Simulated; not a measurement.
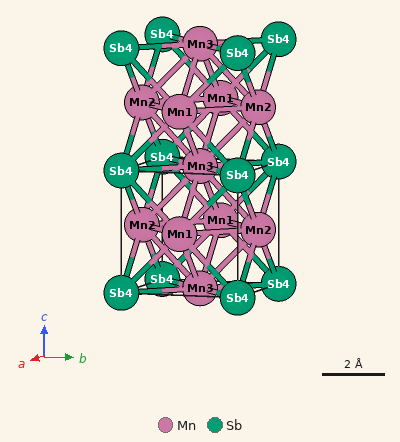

Fig. 1: The input geometry (ball-and-stick view of the cell of the calculation, repeated 1 × 1 × 2, seen slightly off an axis; atoms are numbered from 1 in the order of the input). An atom can appear more than once, as a periodic image.

Single-point calculation, with input and output: Mn$_{3}$Sb

- system: Mn$_{3}$Sb (Pm-3m, 4 atoms in the cell)
- method: DFT PBEsol, scalar-relativistic, plane waves, PAW, spin-polarised

The structure derives from an entry of the Crystallography Open Database. Figures and captions count atoms from 1; the log counts them from 0 in places.

### The input
```yaml
crystal:
  lattice:
    - [4.0017, 0.0, 0.0]
    - [0.0, 4.0017, 0.0]
    - [0.0, 0.0, 4.0017]
  atoms:
    - { symbol: Mn, position: [0.0, 0.5, 0.5], spin: 4.0 }
    - { symbol: Mn, position: [0.5, 0.0, 0.5], spin: 4.0 }
    - { symbol: Mn, position: [0.5, 0.5, 0.0], spin: 4.0 }
    - { symbol: Sb, position: [0.0, 0.0, 0.0] }
basis:
  ecutwfc: 420
kpoints:
  mp_grid: { grid: [4, 4, 4] }
hamiltonian:
  xc: pbesol
scf:
  occupations: { method: gaussian, width: 0.1 }
  lower_state_search: "off"
output:
  forces: true
  stress: true
  eigenvalues: true
  populations: true
magnetization:
  spin_polarized: true
```

Run on 1 thread of Arm Neoverse V2, 24 GiB of memory available, shared host.

Launched with:
```bash
dft run input.yaml --threads 1 --pin off --max-ram 2560MiB --backend cpu --events-out ev --progress --plain --runs-dir out
```

### What the program printed
```
Engine: dft, aarch64-unknown-linux-gnu
Pseudopotentials: kind: paw
Pseudopotential: Mn, paw, valence charge 15, recommended cutoff 420 eV (normal), Mn.paw
Pseudopotential: Sb, paw, valence charge 15, recommended cutoff 420 eV (normal), Sb.paw
Functional definition: PBEsol
  exchange = pbesol_x
  correlation = pbesol_c
Crystal: 4 atoms, lattice volume = 64.082 Å³
Basis set: ecut = 420 eV, 1237 PW (Γ), exchange–correlation on 54×54×54 points (8 copies of the dense FFT grid, shifted against one another)
Bands: 44, of which v1, the nominal top of the filled ones, is band 30 counted from 1 (29 counted from 0)
Symmetry: 48 space group operations
Space group: Pm-3m (ITA 221), of the structure as read, at distance tolerance 4.0e-5 Å
Magnetic group: BNS 221.92 (UNI 1594), of the structure as read, at distance tolerance 4.0e-5 Å
k-points: 10 of 64
Non-local potential: Mn, projectors of the file, l = 0: 3, l = 1: 2, l = 2: 3, l = 3: 1
Non-local potential: Sb, projectors of the file, l = 0: 2, l = 1: 2, l = 2: 2, l = 3: 2
PAW form: soft (Blöchl's): semilocal exchange-correlation on the pseudo side does not see the compensation charge
PAW frozen core: Mn, regenerated for the run's functional, and the local potential with it (the file was generated under x = pbe(κ = 0.804, μ = 0.2195149727645171), c = pbe(β = 0.06672455060314922))
PAW frozen core: Sb, regenerated for the run's functional, and the local potential with it (the file was generated under x = pbe(κ = 0.804, μ = 0.2195149727645171), c = pbe(β = 0.06672455060314922))
PAW one-centre angular grid: Mn, 590 points (default); XC on 64 Gauss nodes
PAW one-centre angular grid: Sb, 590 points (default); XC on 64 Gauss nodes
Initial density: superposition of atomic densities (chi_scale 0.1, normalization cell)
Starting moments: Σ|m| = 12 μB on 3 of 4 sites
Initial wavefunctions: pseudopotential atomic-orbital guess
Functional: x = pbesol(κ = 0.804, μ = 0.12345679012345678), c = pbesol(β = 0.046)
SCF iter   1: F=—  HF=-18013.313488 eV  |F-HF|=—  |Δ(HF+E_count)|=         —  Δρ=5.15e-2 (↑2.17e-2 ↓5.15e-2)  dr2=2.50e0  dr2_m=5.77e-1  M=9.863 μB ∫|m|=10.266 μB  β_m=0.30  ethr=3.10e-3  ⟨swp⟩=7.2  Hψ=3487  notcnv=0  defer=4
Mixer restart at iter 1: flushing history
preconditioner: auto → Kerker (q_TF=auto, 2.699 Å⁻¹)  [metal: Δε(μ)=0.094 eV  Ē_g=14.510 eV  σ=0.100 eV  W_gap=0.45  n_scr=18 (ndim 8)  ℏωp=27.8 eV  f_vac=0.000  D(μ)=2.16/eV (n_scr^D=18)]
spin=Collinear: Kerker preconditioning applied to the charge; magnetization (m = ρ↑ − ρ↓) channel mixes plain (no charge-response kernel on spin).
spin-set hold released at iteration 1 (the charge has settled, or the pull on large starting moments outlasts its swing): the magnetisation degrees of freedom join the quasi-Newton model from the next iteration; the mixer history was flushed
SCF iter   2: F=—  HF=-18013.148223 eV  |F-HF|=—  |Δ(HF+E_count)|=   1.65e-1  Δρ=3.36e-2 (↑2.38e-2 ↓3.36e-2)  dr2=1.03e0  dr2_m=4.00e-1  M=9.771 μB ∫|m|=10.174 μB  β_m=0.57  ethr=3.10e-3  ⟨swp⟩=2.0  Hψ=1222  notcnv=0  defer=87
preconditioner: auto → Resta (q_TF=auto, 2.699 Å⁻¹)  ε∞=4.6  [insulator: Δε(μ)=0.162 eV  Ē_g=14.666 eV  σ=0.100 eV  W_gap=0.54  n_scr=18 (ndim 8)  ℏωp=27.8 eV  f_vac=0.000  D(μ)=2.38/eV (n_scr^D=18)  ε∞_Penn≈4.6]
spin=Collinear: Resta preconditioning applied to the charge; magnetization (m = ρ↑ − ρ↓) channel mixes plain (no charge-response kernel on spin).
SCF iter   3: F=—  HF=-18013.065035 eV  |F-HF|=—  |Δ(HF+E_count)|=   8.32e-2  Δρ=1.65e-2 (↑5.96e-3 ↓1.65e-2)  dr2=3.08e-1  dr2_m=3.67e-2  M=9.474 μB ∫|m|=9.933 μB  β_m=0.57  ethr=1.72e-3  ⟨swp⟩=2.2  Hψ=1242  notcnv=0  defer=87
SCF iter   4: F=—  HF=-18013.035634 eV  |F-HF|=—  |Δ(HF+E_count)|=   2.94e-2  Δρ=1.52e-2 (↑1.52e-2 ↓8.97e-3)  dr2=3.36e-2  dr2_m=7.76e-2  M=8.903 μB ∫|m|=9.426 μB  β_m=0.78  ethr=5.13e-4  ⟨swp⟩=2.2  Hψ=1313  notcnv=0  defer=84
SCF iter   5: F=—  HF=-18013.059838 eV  |F-HF|=—  |Δ(HF+E_count)|=   2.42e-2  Δρ=1.15e-2 (↑1.15e-2 ↓5.62e-3)  dr2=2.45e-2  dr2_m=4.03e-2  M=8.561 μB ∫|m|=9.114 μB  β_m=0.89  ethr=5.59e-5  ⟨swp⟩=2.4  Hψ=1273  notcnv=0  defer=84
SCF iter   6: F=—  HF=-18013.065910 eV  |F-HF|=—  |Δ(HF+E_count)|=   6.07e-3  Δρ=5.37e-3 (↑5.37e-3 ↓3.70e-3)  dr2=2.75e-3  dr2_m=1.13e-2  M=8.439 μB ∫|m|=8.986 μB  β_m=0.95  ethr=4.09e-5  ⟨swp⟩=2.6  Hψ=1266  notcnv=0  defer=84
SCF iter   7: F=—  HF=-18013.069879 eV  |F-HF|=—  |Δ(HF+E_count)|=   3.97e-3  Δρ=2.13e-3 (↑2.13e-3 ↓1.54e-3)  dr2=2.39e-4  dr2_m=1.96e-3  M=8.287 μB ∫|m|=8.826 μB  β_m=0.97  ethr=4.58e-6  ⟨swp⟩=2.0  Hψ=1409  notcnv=0  defer=84
SCF iter   8: F=—  HF=-18013.071030 eV  |F-HF|=—  |Δ(HF+E_count)|=   1.15e-3  Δρ=1.84e-3 (↑1.84e-3 ↓9.50e-4)  dr2=4.34e-4  dr2_m=1.12e-3  M=8.194 μB ∫|m|=8.729 μB  β_m=0.99  ethr=3.98e-7  ⟨swp⟩=2.1  Hψ=1249  notcnv=0  defer=84
SCF iter   9: F=—  HF=-18013.071843 eV  |F-HF|=—  |Δ(HF+E_count)|=   8.13e-4  Δρ=3.69e-4 (↑2.90e-4 ↓3.69e-4)  dr2=5.47e-6  dr2_m=6.30e-5  M=8.062 μB ∫|m|=8.595 μB  β_m=0.99  ethr=3.98e-7  ⟨swp⟩=2.1  Hψ=1422  notcnv=0  defer=84
SCF iter  10: F=—  HF=-18013.071922 eV  |F-HF|=—  |Δ(HF+E_count)|=   7.94e-5  Δρ=8.48e-5 (↑4.31e-5 ↓8.48e-5)  dr2=2.61e-6  dr2_m=1.86e-6  M=8.016 μB ∫|m|=8.548 μB  β_m=1.00  ethr=9.12e-9  ⟨swp⟩=2.1  Hψ=1490  notcnv=0  defer=84
SCF iter  11: F=—  HF=-18013.071925 eV  |F-HF|=—  |Δ(HF+E_count)|=   3.26e-6  Δρ=4.13e-5 (↑4.13e-5 ↓8.40e-6)  dr2=1.15e-6  dr2_m=2.24e-7  M=8.005 μB ∫|m|=8.536 μB  β_m=0.96  ethr=4.35e-9  ⟨swp⟩=2.0  Hψ=1270  notcnv=0  defer=84
SCF iter  12: F=-18013.071925 eV  HF=-18013.071925 eV  |F-HF|=4.35e-9  |Δ(HF+E_count)|=   1.46e-7  Δρ=4.19e-6 (↑2.30e-6 ↓4.19e-6)  dr2=8.32e-9  dr2_m=4.07e-9  M=8.004 μB ∫|m|=8.535 μB  ethr=1.67e-10  ⟨swp⟩=8.9  Hψ=4382  notcnv=0
SCF 1 converged in 12 iterations: F = -18013.071925 eV  dr2 = 8.32e-9
  greatest PAW one-centre occupation: 1.001 electrons in one spin orbital (limit 2), on the Mn atom at site 1 (counted from 0), in its partial waves of l = 1
```

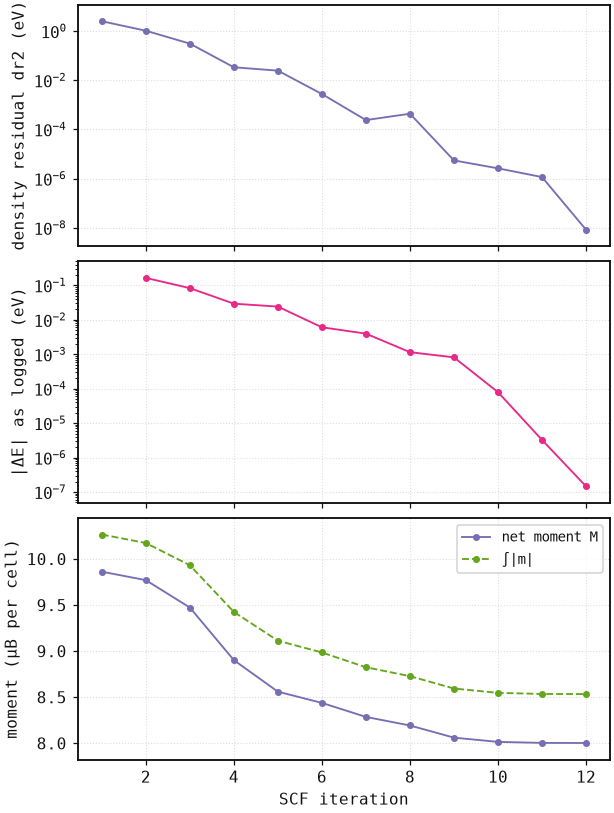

Fig. 2: Convergence of the self-consistent field: density residual dr2, size of the energy change and magnetic moment against the SCF iteration. The residual falls almost steadily, with no more than small rises. The net moment goes from 9.9 to 8.0 μB per cell.

```
SCF converged after 12 iterations
Magnetization: 8.0038 μB (34.0019 up, 25.9981 down)
Absolute magnetization: 8.5379 μB (∫|ρ↑−ρ↓|, with the PAW one-centre terms)
Spin contamination: 0.1661 ħ² per cell (⟨S²⟩ above its minimum at these occupations)
Per-site moments (μB) at R_I (Å): [(2.71229025289055, 1.1672220475881105), (2.7122902528905533, 1.1672220475881105), (2.7122902528905537, 1.1672220475881105), (-0.15590090117113148, 1.1672220475881105)]
Free energy (F): -18013.071925 eV
Harris-Foulkes:  -18013.071925 eV  (|F-HF|=4.35e-9)
Internal energy: -18013.039561 eV  (E = F + TS)
E sigma→0 (E₀):  -18013.055743 eV
Entropy (-TS):   -0.032364 eV (-8.091 meV/atom)
Fermi energy:    15.023847 eV
--- Per-component energies (eV) ---
  E_band       = -790.117415
  E_kinetic    = 1119.674873
  E_local      = -6959.466531  (includes V_loc(G=0)·N_el)
  E_nonlocal   = 1106.367066
  E_hartree    = 2938.432778
  E_xc         = -473.137099
  E_vxc        = -528.089911  (∫ρ·V_xc dr)
  E_paw        = -8321.612985  (= ΣΔE_a)
  E_vpaw       = -1405.473685  (= ΣTr[D̂ρ^β])
  E_aug_tail   = -0.000031  (compensation charges beyond the density's cutoff)
  E_ewald      = -7424.138440
  E_core_change = 0.840808  (= ΣΔE_core)
  E_smearing   = -0.032364  (= −TS)
  E_closure    = -0.000000  (closes the sum)
  Σ components = -18013.071925   (vs F -18013.071925, Δ=0.00e0)
--- Forces (eV/Å), atoms counted from 1 ---
  atom   1  Mn     0.00000000     0.00000000    -0.00000000
  atom   2  Mn     0.00000000    -0.00000000    -0.00000000
  atom   3  Mn     0.00000000    -0.00000000    -0.00000000
  atom   4  Sb    -0.00000000    -0.00000000    -0.00000000
  max |Σ_I F_I| component: 2.17e-28 eV/Å
--- Stress (GPa, compression-positive) ---
      -17.407173       0.000000       0.000000
        0.000000     -17.407173       0.000000
        0.000000       0.000000     -17.407173
  P = ⅓ Tr σ = -17.4072 GPa (-174.072 kbar)
--- Band table (eV; the first three rows and the last of 20) ---
  k-point 0 ↑: bands = ["-64.9725", "-64.9441", "-64.9441", "-33.9247", "-33.9247", "-33.9247", "-33.8857", "-33.8857", "-33.8857", "-33.6769", "-33.6769", "-33.6769", "-14.1639", "-14.1639", "-14.1604", "-14.1604", "-14.1604", "3.1541", "10.7449", "11.5188", "11.5188", "12.0357", "12.0357", "12.0357", "13.0453", "13.0453", "13.0453", "13.5265", "13.5265", "13.5265", "14.2229", "14.2229", "14.6162", "15.0907", "15.0907", "15.0907", "16.5082", "20.1740", "20.1740", "22.4642", "22.4642", "22.4642", "24.5320", "24.5320"]
  k-point 1 ↑: bands = ["-64.9689", "-64.9478", "-64.9441", "-33.9174", "-33.9174", "-33.9168", "-33.8890", "-33.8890", "-33.8865", "-33.6867", "-33.6811", "-33.6811", "-14.1627", "-14.1602", "-14.1601", "-14.1601", "-14.1573", "3.6160", "9.6170", "11.2198", "11.5734", "11.5734", "11.9070", "12.1868", "12.9125", "12.9449", "12.9449", "13.3434", "14.0298", "14.0954", "14.0954", "14.1754", "14.3799", "15.0914", "15.5343", "15.5343", "17.3391", "20.1435", "20.7916", "21.1915", "21.1915", "22.7674", "23.1269", "24.5939"]
  k-point 2 ↑: bands = ["-64.9630", "-64.9536", "-64.9441", "-33.9081", "-33.9062", "-33.9062", "-33.8959", "-33.8959", "-33.8874", "-33.6972", "-33.6855", "-33.6855", "-14.1615", "-14.1600", "-14.1598", "-14.1598", "-14.1507", "4.2914", "8.0346", "11.2460", "11.2460", "11.6416", "12.4108", "12.4960", "13.0818", "13.0875", "13.1992", "13.1992", "13.6788", "13.7777", "13.7896", "13.7896", "14.2884", "15.0920", "16.9336", "16.9336", "17.1113", "19.2626", "19.2626", "20.1006", "20.4996", "22.1637", "26.1773", "26.1773"]
  k-point 9 ↓: bands = ["-62.0427", "-62.0427", "-62.0427", "-31.0855", "-31.0855", "-31.0855", "-31.0138", "-30.9563", "-30.9563", "-30.9563", "-30.8254", "-30.8254", "-14.2014", "-14.2014", "-14.2014", "-14.1839", "-14.1839", "5.3481", "10.9706", "10.9706", "10.9706", "12.7279", "12.7279", "12.7279", "14.8675", "15.3025", "15.3025", "15.3025", "16.3179", "16.3179", "16.3179", "16.4783", "16.4783", "17.0398", "17.3411", "17.3411", "17.3411", "19.9232", "19.9232", "19.9232", "27.5080", "27.5080", "27.5080", "30.0354"]
--- Löwdin populations: 4 sites ---
  site symbol       q [e]    m [muB]
     0     Mn     14.6785     2.8089
     1     Mn     14.6785     2.8089
     2     Mn     14.6785     2.8089
     3     Sb     15.2887    -0.3451
  spilling = 0.011262 (of n_electrons = 60.000000)
```

### File populations.tsv
```
# site	symbol	l	j	q_up	q_dn
# orbitals = lowdin
# n_electrons = 60.000000
# spilling = 0.011262
0	Mn	0_3S	-	0.999488	0.999571
0	Mn	0_4S	-	0.361706	0.381907
0	Mn	1_3P	-	2.998516	2.998363
0	Mn	2_3D	-	4.383985	1.554989
1	Mn	0_3S	-	0.999488	0.999571
1	Mn	0_4S	-	0.361706	0.381907
1	Mn	1_3P	-	2.998516	2.998363
1	Mn	2_3D	-	4.383985	1.554989
2	Mn	0_3S	-	0.999488	0.999571
2	Mn	0_4S	-	0.361706	0.381907
2	Mn	1_3P	-	2.998516	2.998363
2	Mn	2_3D	-	4.383985	1.554989
3	Sb	0_5S	-	0.829839	0.809547
3	Sb	1_5P	-	1.643264	2.010177
3	Sb	2_4D	-	4.998715	4.997188
```

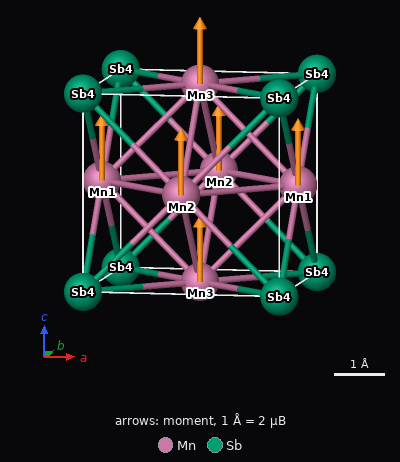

Fig. 3: Magnetic moments of the sites as orange arrows (ball-and-stick view of the cell of the calculation, seen slightly off an axis; atoms are numbered from 1 in the order of the input); small moments hardly show. The run is collinear, so the axis drawn is arbitrary. Site moments: all 3 Mn atoms (2.71 μB); Sb4 (−0.16 μB). They are counted near the atoms and needn't add up to the moment of the cell.

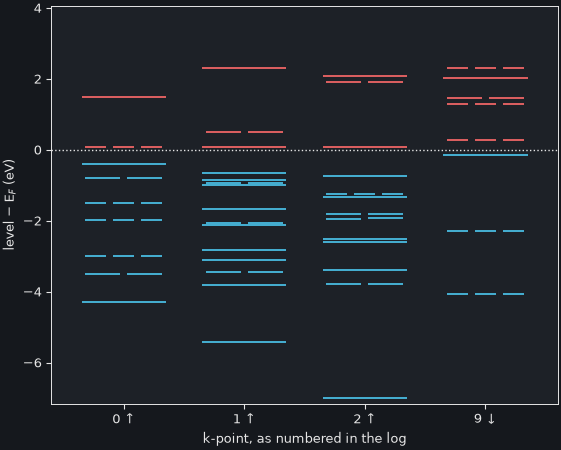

Fig. 4: Kohn–Sham levels near the Fermi level (dotted) at the few k-points that the log prints; levels within 0.02 eV of each other stand side by side. The system is metallic on the full mesh.

### Summary

| quantity | value |
| --- | --- |
| outcome | converged |
| space group (tolerance 0.01 Å) | Pm-3m (221) |
| electrons treated | 60 |
| free energy | −18013.0719 eV |
| Fermi energy | 15.024 eV |
| gap on the k-point mesh | none (metallic) |
| net moment of the cell | 8.00 μB |
| integrated absolute moment | 8.54 μB |
| pressure | −17.41 GPa |
| largest force (length of the vector) | under 0.001 eV/Å |
| wall time | 5.6 s |
| peak memory | 0.34 GiB |

### Notes

The cell is under a tension of 17.4 GPa at this level, so it is not at its equilibrium volume.
